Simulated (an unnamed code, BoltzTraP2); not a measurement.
## LiF (Griceite): deformation potentials from strained cells

What does a small strain do to the gap and valleys of LiF (Griceite)?

Calculated with the unnamed code; DFT LDA, scalar-relativistic, plane waves, PAW.

**1. The starting structure**

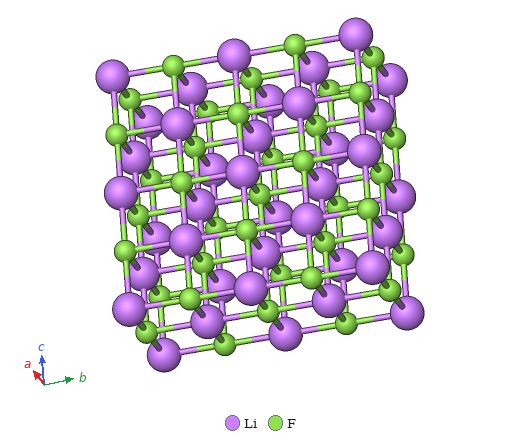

The starting structure, seen from a free direction (lithium purple, fluorine green). 1×2×2 cells are drawn. This picture shows the conventional cell, with its axes. Some periodic images of atoms are drawn too.

As a file:

```cif
data_structure
_symmetry_space_group_name_H-M 'P 1'
_symmetry_Int_Tables_number 1
_cell_length_a 2.8482
_cell_length_b 2.8482
_cell_length_c 2.8482
_cell_angle_alpha 60.000
_cell_angle_beta 60.000
_cell_angle_gamma 60.000
_cell_volume 16.34
loop_
_atom_site_label
_atom_site_type_symbol
_atom_site_fract_x
_atom_site_fract_y
_atom_site_fract_z
_atom_site_occupancy
Li1 Li 0.00000 0.00000 0.00000 1
F2 F 0.50000 0.50000 0.50000 1
```

**2. The cell as tabulated**

The cell keeps its given size, so that the results do not carry the functional's error in volume. Symmetry or small forces leave the ions in place.

input.yaml

```yaml
crystal:
  lattice:
    - [0.0, 2.014, 2.014]
    - [2.014, 0.0, 2.014]
    - [2.014, 2.014, 0.0]
  atoms:
    - { symbol: Li, position: [0.0, 0.0, 0.0] }
    - { symbol: F, position: [0.5, 0.5, 0.5] }
kpoints:
  mp_grid: { grid: [10, 10, 10] }
hamiltonian:
  xc: lda
scf:
  occupations: { method: gaussian, width: 0.02 }
output:
  forces: true
  stress: true
  eigenvalues: true
  populations: true
```

Command:

```sh
$ dft run input.yaml --threads 4 --pin off --max-ram 9216MiB --backend cpu --events-out ev --progress --plain --runs-dir out
```

Numbers of over 12 decimals in the logs are rounded to 6 here.

Output:

```text
Engine: dft, aarch64-unknown-linux-gnu
Pseudopotentials: kind: paw
Pseudopotential: Li, paw, valence charge 3, recommended cutoff 420 eV (normal), Li.paw
Pseudopotential: F, paw, valence charge 7, recommended cutoff 420 eV (normal), F.paw
Functional definition: SPW92
  exchange = slater_x
  correlation = pw_c
Crystal: 2 atoms, lattice volume = 16.338 Å³
Basis set: ecut = 420 eV, 331 PW (Γ)
[...]
k-point 2: bands = ["-39.0955", "-18.8534", "-0.4178", "0.4983", "0.4983", "10.3382", "18.9743", "21.3346", "21.3346"]
  k-point 46: bands = ["-39.0317", "-18.2971", "-1.8759", "-1.2396", "-0.2488", "15.1154", "15.4256", "17.6184", "19.5756"]
--- Löwdin populations: 2 sites ---
  site symbol       q [e]
     0     Li      2.2285
     1      F      7.7075
  spilling = 0.006402 (of n_electrons = 10.000000)
[key lines of the parts left out:]
SCF converged after 6 iterations
Free energy (F): -998.666306 eV
Fermi energy:    5.002493 eV
P = ⅓ Tr σ = -6.4590 GPa (-64.590 kbar)
```

The job ended after 0.29 s (4 threads of Arm Neoverse V2, shared host; peak memory 0.25 GiB; 0.7 s of CPU time).

This step gave:

```
free energy                         : -998.6663 eV
pressure                            : -6.459 GPa
energy per atom                     : -499.3332 eV
volume per atom                     : 8.169 Å³
VBM k                               : 0, 0, 0
CBM k                               : 0, 0, 0
gap on the ground-state mesh        : 8.843 eV
direct gap on the ground-state mesh : 8.843 eV
```

At this level the gap is 8.84 eV on the k-mesh of the self-consistent run, which can miss the band edges.

**3. Effective masses**

Central differences along 13 directions give the curvature at each extremum. Two step lengths are used, which the caption names.

input.yaml, the sections that differ from step 2:

```yaml
scf:
  occupations: { method: gaussian, width: 0.01 }
  n_extra_bands: 8
output:
  eigenvalues: true
  eigenstates:
    kpoints:
      - [0.0, 0.0, 0.0]
      - [0.0, 0.002564304, 0.002564304]
      - [0.002564304, 0.0, 0.002564304]
      - [0.002564304, 0.002564304, 0.0]
      - [0.001813237, 0.001813237, 0.003626474]
      - [-0.001813237, 0.001813237, 0.0]
      - [0.001813237, 0.003626474, 0.001813237]
      - [-0.001813237, 0.0, 0.001813237]
      [... 98 more points cut here ...]
checkpoint:
  read: start.run
  write: ck
  compress: false
  write_wavefunctions: false
  write_every: 100000
# crystal, kpoints, hamiltonian: as in step 2
```

Output:

```text
[...]
Crystal: 2 atoms, lattice volume = 16.338 Å³
Basis set: ecut = 420 eV, 331 PW (Γ)
Bands: 13, of which v1, the nominal top of the filled ones, is band 5 counted from 1 (4 counted from 0)
Symmetry: 48 space group operations
[...]
k-points: 47 of 1000
[...]
--- Band table (eV; the first three rows and the last of 47) ---
  k-point 0: bands = [... 1 lower, -18.9991, 0.5808, 0.5808, 0.5808, 9.4241, 24.0334, 24.0334, 24.0334, ... 4 higher]
  k-point 1: bands = [... 1 lower, -18.9596, 0.2867, 0.5576, 0.5576, 9.7103, 21.4244, 22.8203, 22.8203, ... 4 higher]
  k-point 2: bands = [... 1 lower, -18.8534, -0.4179, 0.4983, 0.4983, 10.3382, 18.9743, 21.3346, 21.3346, ... 4 higher]
  k-point 46: bands = [... 1 lower, -18.2971, -1.8759, -1.2396, -0.2488, 15.1154, 15.4256, 17.6184, 19.5756, ... 4 higher]
[key lines of the parts left out:]
SCF converged after 3 iterations
Free energy (F): -998.666306 eV
Fermi energy:    5.002467 eV
```

The job ended after 0.42 s (4 threads; peak memory 0.24 GiB).

Numbers from this step:

* gap: 8.841 eV
* least direct gap at the extrema: 8.843 eV

Principal masses from central differences at 0.008 and 0.03 1/Å; none where several bands meet, where no mass tensor could be fitted or where the gap at the point is too small for a parabola. Band extrema:

```csv
band,point,k1,k2,k3,valleys in the zone,degeneracy,E - E_VBM (eV),direct gap there (eV),m1 (m_e),m2 (m_e),m3 (m_e),DOS mass of one valley (m_e),conductivity mass (m_e),non-parabolicity (1/eV)
conduction,Γ,0,0,0,1,1,8.841,8.843,0.9,0.9,0.9,0.9,0.9,-
valence,Γ-K 0.19,0,0.0705,-0.0705,12,1,0,9.221,-,-,-,-,-,-
```

The refined gap is 8.841 eV, within a few meV of the value on the ground-state mesh.

**4. Strained cell: uniform, +0.5 %**

Uniform scaling of the cell gives the volume potentials and the stiffness against it.

The cell differs from the one that the last finished run ended in (a 2.848 → 2.862 Å, b 2.848 → 2.862 Å, c 2.848 → 2.862 Å).

input.yaml

```yaml
crystal:
  lattice:
    - [0.0, 2.02407, 2.02407]
    - [2.02407, 0.0, 2.02407]
    - [2.02407, 2.02407, 0.0]
  atoms:
    - { symbol: Li, position: [0.0, 0.0, 0.0] }
    - { symbol: F, position: [0.5, 0.5, 0.5] }
kpoints:
  mp_grid: { grid: [8, 8, 8] }
hamiltonian:
  xc: lda
scf:
  occupations: { method: gaussian, width: 0.01 }
  n_extra_bands: 6
output:
  forces: true
  stress: true
  eigenvalues: true
  eigenstates:
    kpoints:
      - [0.0, 0.0, 0.0]
      - [0.0, -0.070486653, 0.070486653]
      - [-0.070486653, 0.0, 0.070486653]
      - [-0.070486653, 0.070486653, 0.0]
      - [-0.070486653, -0.140973305, -0.070486653]
      - [-0.070486653, -0.070486653, -0.140973305]
      - [-0.140973305, -0.070486653, -0.070486653]
  write_potential: true
  volumetric_format: npy
```

Output:

```text
[...]
Crystal: 2 atoms, lattice volume = 16.585 Å³
Basis set: ecut = 420 eV, 331 PW (Γ)
Bands: 11, of which v1, the nominal top of the filled ones, is band 5 counted from 1 (4 counted from 0)
Symmetry: 48 space group operations
[...]
k-points: 29 of 512
[...]
k-point 0: bands = [... 1 lower, -19.0779, 0.4617, 0.4617, 0.4617, 9.1721, 23.7237, 23.7237, 23.7237, ... 2 higher]
  k-point 1: bands = [... 1 lower, -19.0184, 0.0239, 0.4270, 0.4270, 9.6018, 20.4789, 22.1648, 22.1648, ... 2 higher]
  k-point 2: bands = [... 1 lower, -18.8694, -0.9143, 0.3460, 0.3460, 10.3950, 17.8637, 20.4129, 20.4129, ... 2 higher]
  k-point 28: bands = [... 1 lower, -18.3992, -1.6381, -1.6381, -0.3327, 14.9959, 14.9959, 17.3429, 19.1896, ... 2 higher]
[key lines of the parts left out:]
SCF converged after 6 iterations
Free energy (F): -998.655624 eV
Fermi energy:    4.816914 eV
P = ⅓ Tr σ = -7.2990 GPa (-72.990 kbar)
```

Elapsed: 0.32 s, on 4 threads; peak memory 0.24 GiB.

From the run's Fermi level; bands 1 to 5 are filled. Levels at the listed points:

```csv
k1,k2,k3,band 3 (eV),band 4 (eV),band 5 (eV),band 6 (eV),band 7 (eV),band 8 (eV)
0,0,0,-4.355,-4.355,-4.355,4.355,18.91,18.91
0,-0.0705,0.0705,-4.695,-4.459,-4.354,4.735,16.12,17.01
-0.0705,0,0.0705,-4.695,-4.459,-4.354,4.735,16.12,17.01
-0.0705,0.0705,0,-4.695,-4.459,-4.354,4.735,16.12,17.01
-0.0705,-0.141,-0.0705,-4.695,-4.459,-4.354,4.735,16.12,17.01
-0.0705,-0.0705,-0.141,-4.695,-4.459,-4.354,4.735,16.12,17.01
-0.141,-0.0705,-0.0705,-4.695,-4.459,-4.354,4.735,16.12,17.01
```

The pressure is -7.30 GPa.

The run ends at a pressure of -7.30 GPa.

**5. Strained cell: uniform, -0.5 %**

The opposite sign, so that central differences cancel the even orders.

The cell differs from the one that the last finished run ended in (a 2.862 → 2.834 Å, b 2.862 → 2.834 Å, c 2.862 → 2.834 Å).

input.yaml, as its differences from that of step 4:

```diff
@@ -2,5 +2,5 @@
   lattice:
-    - [0.0, 2.02407, 2.02407]
-    - [2.02407, 0.0, 2.02407]
-    - [2.02407, 2.02407, 0.0]
+    - [0.0, 2.00393, 2.00393]
+    - [2.00393, 0.0, 2.00393]
+    - [2.00393, 2.00393, 0.0]
   atoms:
```

Output:

```text
[...]
Crystal: 2 atoms, lattice volume = 16.095 Å³
Basis set: ecut = 420 eV, 331 PW (Γ)
Bands: 11, of which v1, the nominal top of the filled ones, is band 5 counted from 1 (4 counted from 0)
Symmetry: 48 space group operations
[...]
k-points: 29 of 512
[...]
k-point 0: bands = [... 1 lower, -18.9182, 0.7030, 0.7030, 0.7030, 9.6823, 24.3482, 24.3482, 24.3482, ... 2 higher]
  k-point 1: bands = [... 1 lower, -18.8560, 0.2518, 0.6669, 0.6669, 10.1092, 20.9932, 22.7252, 22.7252, ... 2 higher]
  k-point 2: bands = [... 1 lower, -18.7000, -0.7187, 0.5823, 0.5823, 10.8772, 18.3708, 20.9278, 20.9278, ... 2 higher]
  k-point 28: bands = [... 1 lower, -18.1982, -1.4908, -1.4908, -0.1198, 15.4754, 15.4754, 17.8630, 19.8281, ... 2 higher]
[key lines of the parts left out:]
SCF converged after 6 iterations
Free energy (F): -998.675518 eV
Fermi energy:    5.192675 eV
P = ⅓ Tr σ = -5.5503 GPa (-55.503 kbar)
```

Elapsed: 0.35 s, on 4 threads; peak memory 0.24 GiB; 0.75 s of CPU time.

From the run's Fermi level; bands 1 to 5 are filled. Levels at the listed points:

```csv
k1,k2,k3,band 3 (eV),band 4 (eV),band 5 (eV),band 6 (eV),band 7 (eV),band 8 (eV)
0,0,0,-4.49,-4.49,-4.49,4.49,19.16,19.16
0,-0.0705,0.0705,-4.839,-4.598,-4.487,4.868,16.26,17.19
-0.0705,0,0.0705,-4.839,-4.598,-4.487,4.868,16.26,17.19
-0.0705,0.0705,0,-4.839,-4.598,-4.487,4.868,16.26,17.19
-0.0705,-0.141,-0.0705,-4.839,-4.598,-4.487,4.868,16.26,17.19
-0.0705,-0.0705,-0.141,-4.839,-4.598,-4.487,4.868,16.26,17.19
-0.141,-0.0705,-0.0705,-4.839,-4.598,-4.487,4.868,16.26,17.19
```

The pressure is -5.55 GPa.

The run ends at a pressure of -5.55 GPa.

**6. Strained cell: along z, +0.5 %**

A stretch along z lowers the symmetry: it can split degenerate edges and shift valleys on the z axis against those on x and y.

The cell differs from the one that the last finished run ended in (a 2.834 → 2.855 Å, b 2.834 → 2.855 Å, c 2.834 → 2.848 Å).

input.yaml, as its differences from that of step 5:

```diff
@@ -2,5 +2,5 @@
   lattice:
-    - [0.0, 2.00393, 2.00393]
-    - [2.00393, 0.0, 2.00393]
-    - [2.00393, 2.00393, 0.0]
+    - [0.0, 2.014, 2.02407]
+    - [2.014, 0.0, 2.02407]
+    - [2.014, 2.014, 0.0]
   atoms:
```

Output:

```text
[...]
Crystal: 2 atoms, lattice volume = 16.420 Å³
Basis set: ecut = 420 eV, 331 PW (Γ)
Bands: 11, of which v1, the nominal top of the filled ones, is band 5 counted from 1 (4 counted from 0)
Symmetry: 16 space group operations
[...]
k-points: 59 of 512
[...]
k-point 0: bands = [... 1 lower, -19.0256, 0.5368, 0.5368, 0.5489, 9.3394, 23.8544, 23.9678, 23.9678, ... 2 higher]
  k-point 1: bands = [... 1 lower, -18.9651, 0.0986, 0.5032, 0.5085, 9.7683, 20.6485, 22.3088, 22.3915, ... 2 higher]
  k-point 2: bands = [... 1 lower, -18.8138, -0.8499, 0.4231, 0.4244, 10.5535, 18.0309, 20.5383, 20.6282, ... 2 higher]
  k-point 58: bands = [... 1 lower, -18.3081, -2.5442, -0.4694, -0.4694, 14.8588, 16.6238, 17.6296, 20.2945, ... 2 higher]
[key lines of the parts left out:]
SCF converged after 6 iterations
Free energy (F): -998.662853 eV
Fermi energy:    4.944133 eV
P = ⅓ Tr σ = -6.7432 GPa (-67.432 kbar)
```

The job ended after 0.49 s (4 threads; peak memory 0.24 GiB).

From the run's Fermi level; bands 1 to 5 are filled. Levels at the listed points:

```csv
k1,k2,k3,band 3 (eV),band 4 (eV),band 5 (eV),band 6 (eV),band 7 (eV),band 8 (eV)
0,0,0,-4.407,-4.407,-4.395,4.395,18.91,19.02
0,-0.0705,0.0705,-4.744,-4.513,-4.4,4.774,16.18,17.06
-0.0705,0,0.0705,-4.744,-4.513,-4.4,4.774,16.18,17.06
-0.0705,0.0705,0,-4.751,-4.5,-4.404,4.776,16.13,17.07
-0.0705,-0.141,-0.0705,-4.744,-4.513,-4.4,4.774,16.18,17.06
-0.0705,-0.0705,-0.141,-4.751,-4.5,-4.404,4.776,16.13,17.07
-0.141,-0.0705,-0.0705,-4.744,-4.513,-4.4,4.774,16.18,17.06
```

The run ends at a pressure of -6.74 GPa.

**7. Strained cell: along z, -0.5 %**

The opposite sign, so that central differences cancel the even orders.

The cell differs from the one that the last finished run ended in (a 2.855 → 2.841 Å, b 2.855 → 2.841 Å, γ 59.8 → 60.2°).

input.yaml, as its differences from that of step 6:

```diff
@@ -2,4 +2,4 @@
   lattice:
-    - [0.0, 2.014, 2.02407]
-    - [2.014, 0.0, 2.02407]
+    - [0.0, 2.014, 2.00393]
+    - [2.014, 0.0, 2.00393]
     - [2.014, 2.014, 0.0]
```

Output:

```text
[...]
Crystal: 2 atoms, lattice volume = 16.257 Å³
Basis set: ecut = 420 eV, 331 PW (Γ)
Bands: 11, of which v1, the nominal top of the filled ones, is band 5 counted from 1 (4 counted from 0)
Symmetry: 16 space group operations
[...]
k-points: 59 of 512
[...]
k-point 0: bands = [... 1 lower, -18.9724, 0.6128, 0.6254, 0.6254, 9.5094, 24.0995, 24.0995, 24.2154, ... 2 higher]
  k-point 1: bands = [... 1 lower, -18.9110, 0.1745, 0.5830, 0.5885, 9.9373, 20.8199, 22.4947, 22.5792, ... 2 higher]
  k-point 2: bands = [... 1 lower, -18.7574, -0.7849, 0.5016, 0.5030, 10.7142, 18.1998, 20.7089, 20.8009, ... 2 higher]
  k-point 58: bands = [... 1 lower, -18.2314, -2.5022, -0.4243, -0.4243, 15.1515, 16.6604, 17.8426, 20.3957, ... 2 higher]
[key lines of the parts left out:]
SCF converged after 6 iterations
Free energy (F): -998.669347 eV
Fermi energy:    5.067417 eV
P = ⅓ Tr σ = -6.1607 GPa (-61.607 kbar)
```

It took 0.91 s on 4 threads; peak memory 0.25 GiB.

From the run's Fermi level; bands 1 to 5 are filled. Levels at the listed points:

```csv
k1,k2,k3,band 3 (eV),band 4 (eV),band 5 (eV),band 6 (eV),band 7 (eV),band 8 (eV)
0,0,0,-4.455,-4.442,-4.442,4.442,19.03,19.03
0,-0.0705,0.0705,-4.795,-4.549,-4.446,4.821,16.2,17.13
-0.0705,0,0.0705,-4.795,-4.549,-4.446,4.821,16.2,17.13
-0.0705,0.0705,0,-4.787,-4.562,-4.441,4.82,16.25,17.13
-0.0705,-0.141,-0.0705,-4.795,-4.549,-4.446,4.821,16.2,17.13
-0.0705,-0.0705,-0.141,-4.787,-4.562,-4.441,4.82,16.25,17.13
-0.141,-0.0705,-0.0705,-4.795,-4.549,-4.446,4.821,16.2,17.13
```

The run ends at a pressure of -6.16 GPa.

**8. Strained cell: shear along [111], +0.5 %**

A shear along [111] gives the trigonal potential and C44.

The cell differs from the one that the last finished run ended in (a 2.841 → 2.863 Å, b 2.841 → 2.863 Å, c 2.848 → 2.863 Å, α 59.9 → 59.3°, β 59.9 → 59.3°, γ 60.2 → 59.3°).

input.yaml, as its differences from that of step 7:

```diff
@@ -2,5 +2,5 @@
   lattice:
-    - [0.0, 2.014, 2.00393]
-    - [2.014, 0.0, 2.00393]
-    - [2.014, 2.014, 0.0]
+    - [0.02014, 2.02407, 2.02407]
+    - [2.02407, 0.02014, 2.02407]
+    - [2.02407, 2.02407, 0.02014]
   atoms:
```

Output:

```text
[...]
Crystal: 2 atoms, lattice volume = 16.337 Å³
Basis set: ecut = 420 eV, 331 PW (Γ)
Bands: 11, of which v1, the nominal top of the filled ones, is band 5 counted from 1 (4 counted from 0)
Symmetry: 12 space group operations
[...]
k-points: 65 of 512
[...]
k-point 0: bands = [... 1 lower, -18.9982, 0.5270, 0.6101, 0.6101, 9.4248, 23.9025, 24.0964, 24.0964, ... 2 higher]
  k-point 1: bands = [... 1 lower, -18.9360, 0.1527, 0.5032, 0.5718, 9.8538, 20.8044, 22.3071, 22.5028, ... 2 higher]
  k-point 2: bands = [... 1 lower, -18.7804, -0.8061, 0.4226, 0.4820, 10.6313, 18.1671, 20.5347, 20.7062, ... 2 higher]
  k-point 64: bands = [... 1 lower, -18.5805, -2.0030, 0.3948, 0.3948, 11.0429, 16.7996, 19.2124, 19.2124, ... 2 higher]
[key lines of the parts left out:]
SCF converged after 6 iterations
Free energy (F): -998.665395 eV
Fermi energy:    5.017444 eV
P = ⅓ Tr σ = -6.4505 GPa (-64.505 kbar)
```

Elapsed: 0.47 s, on 4 threads; peak memory 0.24 GiB; 1.2 s of CPU time.

(Continued in part 2 of 2.)

[Launcher and loader lines and one remark on files are left out of these logs.]

[Logs are printed without paths, hosts, clocks, repeated set-up lines and the standing remarks that a program may print on its own settings, such as how far it seeks lower states.]

[Hosts, paths, dates, database ids (printed as entryN), source tags and the programs' standing remarks are cut or masked in the printed files.]
